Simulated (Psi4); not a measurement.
**quartet CH at 6 levels**

Aim: a comparison of 6 runs (U-revPBE/def2-TZVPPD, U-wB97X/def2-TZVPPD, UB3LYP/def2-TZVPPD, UTPSS/def2-TZVPPD, UOMP2/def2-TZVPPD, UMP3/def2-TZVPPD) of quartet CH. 

The results are computed with Psi4 1.11.

8 further runs of the same task are left out: 7 that didn't finish, 1 set aside as unsound or not needed.

**What is known from experiment.**

**Q: What was measured, and how?**

A: Both sources treat gas-phase CH. One fits rovibronic lines from laboratory and stellar spectra together [1]. The other records the C²Σ⁺–X²Π bands by pulsed cavity ring-down spectroscopy in a supersonic acetylene/argon slit-jet plasma, and fits them jointly with earlier lines [2]. Uncertainties on the fitted constants are one standard deviation. Values are for ¹²CH unless ¹³CH is named.

**Q: How long is the bond?**

A: In the X²Π ground state the equilibrium length is 1.1198 Å [1]. It is 1.1037 Å in A²Δ and 1.1637 Å in B²Σ⁻ [1]; the last appears to rest on two fitted levels, v = 0 and 1.

For C²Σ⁺ the sources disagree: 1.12777 Å [1] against 1.115798 ± 0.000017 Å [2]. The second is consistent with the equilibrium rotational constant of 14.5634 ± 0.0004 cm⁻¹ [2]. The first is the length that follows from the v = 0 constant, so it appears to be an r₀ value listed as r_e, and the shorter length is the one to compare with a computed minimum.

**Q: What are the rotational constants of the individual levels?**

A: For v = 0 they are 14.19225 ± 0.00006 cm⁻¹ in X²Π, 14.57906 ± 0.00006 cm⁻¹ in A²Δ and 12.6403 ± 0.0002 cm⁻¹ in B²Σ⁻ [1]. Ground-state ¹³CH has 14.1084 ± 0.0001 cm⁻¹ [1].

For C²Σ⁺, v = 0, the two fits give 14.25572 ± 0.00009 cm⁻¹ [1] and 14.25556 ± 0.00004 cm⁻¹ [2], the latter from a larger set of lines. The constant falls to 13.5144 ± 0.0003 cm⁻¹ in v = 1 and 12.6058 ± 0.0004 cm⁻¹ in v = 2 [2].

**Q: What are the vibrational frequencies?**

A: The ground-state fundamental lies at 2732.979 ± 0.001 cm⁻¹, and at 2725.167 ± 0.002 cm⁻¹ in ¹³CH [1]. The harmonic frequency of the ground state is 2860.92 cm⁻¹ [1]. Anharmonicity thus lowers the fundamental by 128 cm⁻¹, and a harmonic calculation is to be set against the higher figure.

The harmonic frequency is 2923.38 cm⁻¹ in A²Δ [1]. In C²Σ⁺ it is 2853.17 cm⁻¹ [1] or 2853.42 ± 0.03 cm⁻¹ [2].

**Q: What are the electronic and dissociation energies?**

A: Measured between potential minima, A²Δ lies 23148.74 cm⁻¹ above the ground state [1]. C²Σ⁺ lies 31809.64 cm⁻¹ [1] or 31809.54 ± 0.01 cm⁻¹ [2] above it. The C–X origin between the v = 0 levels is at 31791.6484 ± 0.0006 cm⁻¹ [2].

The spin-orbit constant for v = 0 is 28.143 ± 0.008 cm⁻¹ in ground-state ¹³CH and −1.102 ± 0.001 cm⁻¹ in A²Δ of ¹²CH [1].

The ground-state well depth D_e is 29374 ± 10 cm⁻¹, quoted from earlier work [1]. The dissociation energy from the lowest level, D₀, is given as 27960 ± 10 cm⁻¹ [1]. The two differ by the zero-point energy and do not appear to be independent determinations.

Sources

[1] "CH in stellar atmospheres: an extensive linelist" (2014, arXiv:1410.4005)
[2] "Cavity Ring-down UV spectroscopy of the C$^2\Sigma^+$-X$^2\Pi$ electronic transition of CH" (2019, arXiv:1905.00251)

This is context; the session makes no direct comparison.

### Step 1. The system as given

CH: 2 atoms, total charge 0, spin state quartet. SMILES of the parent species: `[CH]`. The shape is that of a PBE0-D4/def2-TZVP optimisation. That shape belongs to the parent species and isn't relaxed for this state.

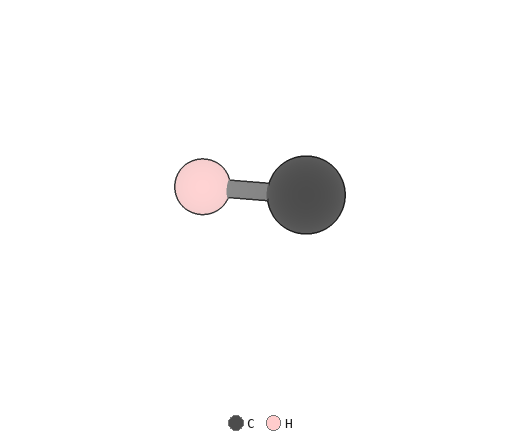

The structure, seen from a chosen angle (carbon dark grey, hydrogen pink).

### Step 2. The energy at U-revPBE/def2-TZVPPD (run 1)

Input file calc.py:

```python
import psi4

psi4.set_memory('2200 MB')
psi4.set_num_threads(1)
psi4.set_output_file('psi4.out', False)

m = psi4.geometry("""
0 4
C      0.000000     0.000000    -0.004060
H      0.000000     0.000000     1.118400
symmetry c1
""")

psi4.set_options({
    'basis': 'def2-TZVPPD',
    'reference': 'uks',
    'puream': True,
    'e_convergence': 1e-09,
    'd_convergence': 1e-08,
    'scf_type': 'pk',
    'dft_radial_points': 99,
    'dft_spherical_points': 590,
    'maxiter': 100,
})

E, wfn = psi4.energy("revpbe", molecule=m, return_wfn=True)
print(f'revpbe energy: {E:.10f} Eh')
```

The run is started by

```console
$ python calc.py
```

psi4.out:

```text
[...]
  Running in c1 symmetry.
[...]
  Nuclear repulsion =    2.828664953780090
[...]
  Multiplicity = 4
[...]
  Nalpha       = 5
  Nbeta        = 2
[...]
    Number of basis functions: 54
[...]
   @UKS iter   1:   -38.41783401603801   -3.31620e-01   4.79401e-03 ADIIS/DIIS
[...]
   @UKS iter   9:   -38.45838388462179   -5.13722e-12   5.61947e-09 DIIS
[...]
   @S^2 Observed:                3.751680403E+00
[...]
  @UKS Final Energy:   -38.45838388462179
   => Energetics <=
    Nuclear Repulsion Energy =              2.8286649537800899
    One-Electron Energy =                 -56.6629214618475388
    Two-Electron Energy =                  21.0456768048238843
    DFT Exchange-Correlation Energy =      -5.6698041813782254
    Empirical Dispersion Energy =           0.0000000000000000
    VV10 Nonlocal Energy =                  0.0000000000000000
    Total Energy =                        -38.4583838846217887
[...]
 Multipole Moments:
 ------------------------------------------------------------------------------------
     Multipole            Electronic (a.u.)      Nuclear  (a.u.)        Total (a.u.)
 ------------------------------------------------------------------------------------
 L = 1.  Multiply by 2.5417464519 to convert [e a0] to [Debye]
 Dipole X            :          0.0000000            0.0000000            0.0000000
 Dipole Y            :         -0.0000000            0.0000000           -0.0000000
 Dipole Z            :         -0.7107252            0.9707437            0.2600185
 Magnitude           :                                                    0.2600185
[...]
```

Standard output:

```text
revpbe energy: -38.4583838846 Eh
```

Run time: 11 s. Hardware: 1 thread of Intel Xeon at 2.50GHz (Skylake/Cascade Lake), shared host; peak memory 0.4 GiB.

### Step 3. Energy and gradient at U-wB97X/def2-TZVPPD (run 2)

Input file ch.json:

```json
{
 "schema_name": "qcschema_input",
 "schema_version": 1,
 "molecule": {
  "schema_name": "qcschema_molecule",
  "schema_version": 2,
  "symbols": ["C", "H"],
  "geometry": [0.0, 0.0, -0.00767229, 0.0, 0.0, 2.1134697],
  "molecular_charge": 0,
  "molecular_multiplicity": 4,
  "fix_symmetry": "c1"
 },
 "driver": "gradient",
 "model": {
  "method": "wb97x",
  "basis": "def2-TZVPPD"
 },
 "keywords": {
  "reference": "uks",
  "puream": true,
  "e_convergence": 1e-09,
  "d_convergence": 1e-08,
  "scf_type": "pk",
  "dft_radial_points": 99,
  "dft_spherical_points": 590,
  "maxiter": 100,
  "scf_properties": ["DIPOLE", "MAYER_INDICES", "WIBERG_LOWDIN_INDICES"]
 }
}
```

The run is started by

```console
$ psi4 --qcschema ch.json -n 1 --memory 2200MB
```

stdout:

```text
[...]
  Running in c1 symmetry.
[...]
  Nuclear repulsion =    2.828664949487894
[...]
  Multiplicity = 4
[...]
  Nalpha       = 5
  Nbeta        = 2
[...]
    Number of basis functions: 54
[...]
   @UKS iter   1:   -38.44223398140501   -6.31359e-01   2.63563e-03 ADIIS/DIIS
[...]
   @UKS iter  10:   -38.45261783059880   -7.56017e-12   9.26578e-09 DIIS
[...]
   @S^2 Observed:                3.753864287E+00
[...]
  @UKS Final Energy:   -38.45261783059880
   => Energetics <=
    Nuclear Repulsion Energy =              2.8286649494878944
    One-Electron Energy =                 -56.6781306875735567
    Two-Electron Energy =                  19.2829894122294441
    DFT Exchange-Correlation Energy =      -3.8861415047425827
    Empirical Dispersion Energy =           0.0000000000000000
    VV10 Nonlocal Energy =                  0.0000000000000000
    Total Energy =                        -38.4526178305987969
[...]
  -Total Gradient:
     Atom            X                  Y                   Z
    ------   -----------------  -----------------  -----------------
       1       -0.000000000000     0.000000000000    -0.017315993349
       2        0.000000000000     0.000000000000     0.017317604909
[...]
```

The result, in JSON:

```text
{
 "driver": "gradient",
 "model": {
  "method": "wb97x",
  "basis": "def2-TZVPPD"
 },
 "success": true,
 "return_result": [-4.215956568364764e-14, 1.0674868789730389e-14, -0.017315993348942793, 1.1773264657446646e-15, 2.6790600337900363e-17, 0.017317604909094064],
 "properties": {
  "calcinfo_nbasis": 54,
  "calcinfo_nmo": 54,
  "calcinfo_nalpha": 5,
  "calcinfo_nbeta": 2,
  "calcinfo_natom": 2,
  "nuclear_repulsion_energy": 2.8286649494878944,
  "return_energy": -38.452617830598804,
  "return_gradient": [-4.215956568364764e-14, 1.0674868789730389e-14, -0.017315993348942793, 1.1773264657446646e-15, 2.6790600337900363e-17, 0.017317604909094064],
  "scf_one_electron_energy": -56.67813068757356,
  "scf_two_electron_energy": 19.282989412229444,
  "scf_xc_energy": -3.8861415047425827,
  "scf_dipole_moment": [-1.6503641344117242e-14, -4.0500400806206475e-14, 0.28975593314213666],
  "scf_total_energy": -38.452617830598804,
  "scf_total_gradient": [-4.215956568364764e-14, 1.0674868789730389e-14, -0.017315993348942793, 1.1773264657446646e-15, 2.6790600337900363e-17, 0.017317604909094064],
  "scf_iterations": 10
 }
}
```

Run time: 17 s. Hardware: 1 thread of Intel Xeon at 2.50GHz (Skylake/Cascade Lake), shared host; peak memory 0.41 GiB.

Runs 3 to 5 aren't shown in full; the table further down has their settings and results.

### Step 4. A single-point energy at UMP3/def2-TZVPPD (run 6)

Input file ch.dat:

```
memory 2200 mb

molecule molecule1 {
  0 4
  C
  H 1 R2

  R2 = 1.12246
  symmetry c1
  no_reorient
  no_com
}

set globals {
  basis def2-TZVPPD
  reference uhf
  puream true
  e_convergence 1e-09
  d_convergence 1e-08
  scf_type pk
  num_frozen_docc 1
  maxiter 100
  mp_type conv
}

e, wfn = energy('mp3', return_wfn=True)
```

The run is started by

```console
$ psi4 ch.dat ch.out -n 1
```

ch.out:

```text
[...]
  Running in c1 symmetry.
[...]
  Nuclear repulsion =    2.828664953780091
[...]
  Multiplicity = 4
[...]
  Nalpha       = 5
  Nbeta        = 2
[...]
    Number of basis functions: 54
[...]
   @UHF iter   1:   -38.26907814139462   -7.99870e-01   2.31792e-03 ADIIS/DIIS
[...]
   @UHF iter  11:   -38.28879840655347   -1.73372e-11   8.77640e-09 DIIS
[...]
   @S^2 Observed:                3.754255342E+00
[...]
  @UHF Final Energy:   -38.28879840655347
   => Energetics <=
    Nuclear Repulsion Energy =              2.8286649537800912
    One-Electron Energy =                 -56.6547319061348489
    Two-Electron Energy =                  15.5372685458012914
    Total Energy =                        -38.2887984065534681
  UHF NO Occupations:
  HONO-2 :    3  A 1.0000000
  HONO-1 :    4  A 1.0000000
[...]
 Multipole Moments:
 ------------------------------------------------------------------------------------
     Multipole            Electronic (a.u.)      Nuclear  (a.u.)        Total (a.u.)
 ------------------------------------------------------------------------------------
 L = 1.  Multiply by 2.5417464519 to convert [e a0] to [Debye]
 Dipole X            :          0.0000000            0.0000000            0.0000000
 Dipole Y            :          0.0000000            0.0000000            0.0000000
 Dipole Z            :         -0.7407187            0.9707437            0.2300250
 Magnitude           :                                                    0.2300250
[...]
	SCS-MP2 Total Energy (a.u.)        :   -38.36070458742708
	SOS-MP2 Total Energy (a.u.)        :   -38.35740846752404
[...]
	SOS-PI-MP2 Total Energy (a.u.)     :   -38.36268616452178
[...]
	MP2 Total Energy (a.u.)            :   -38.36729682723317
[...]
	SCS-MP3 Total Energy (a.u.)        :   -38.36387437697033
[...]
	MP3 Total Energy (a.u.)            :   -38.37997598540616
[...]
```

It took 9.3 s on 1 thread of Intel Xeon at 2.50GHz (Skylake/Cascade Lake), shared host; peak memory 0.3 GiB.

### Step 5. The series

```
run                                                level      task  frozen core orbitals  energy (Eh)  dipole moment (D)  HOMO energy (eV)  LUMO energy (eV)  wall time
  1                                 U-revPBE/def2-TZVPPD    energy                     0   -38.458384               0.66             -6.00             -5.04       11 s
  2                                  U-wB97X/def2-TZVPPD  gradient                     0   -38.452618               0.74             -9.94             -2.17       17 s
  3                                   UB3LYP/def2-TZVPPD  gradient                     0   -38.464003               0.70             -7.14             -4.70       16 s
  4                                    UTPSS/def2-TZVPPD  gradient                     0   -38.478642               0.67             -6.13             -5.36       29 s
  5  UOMP2/def2-TZVPPD (density fitting for correlation)    energy                     1   -38.368678                  –            -11.86              0.93       23 s
  6                                     UMP3/def2-TZVPPD    energy                     1   -38.379976                  –            -11.86              0.93      9.3 s
```

### Step 6. What came out

| quantity | value |
| --- | --- |
| run 6: total energy | -38.37998 Eh |
| run 6: HOMO energy (Hartree–Fock orbitals) (highest over α and β) | -11.86 eV |
| run 6: LUMO energy (Hartree–Fock orbitals) (lowest over α and β) | 0.93 eV |
| run 6: correlation energy (1 core orbital frozen) | -91.2 mEh |
| run 6: ⟨S²⟩ of the reference determinant | 3.754 |

**Reading.** Over runs 1, 2, 3, 4 the dipole moment (its size) runs from 0.66 D (U-revPBE/def2-TZVPPD) to 0.74 D (U-wB97X/def2-TZVPPD). Totals of different functionals can't be ranked against each other. All runs together took 1.8 min, the longest 29 s.
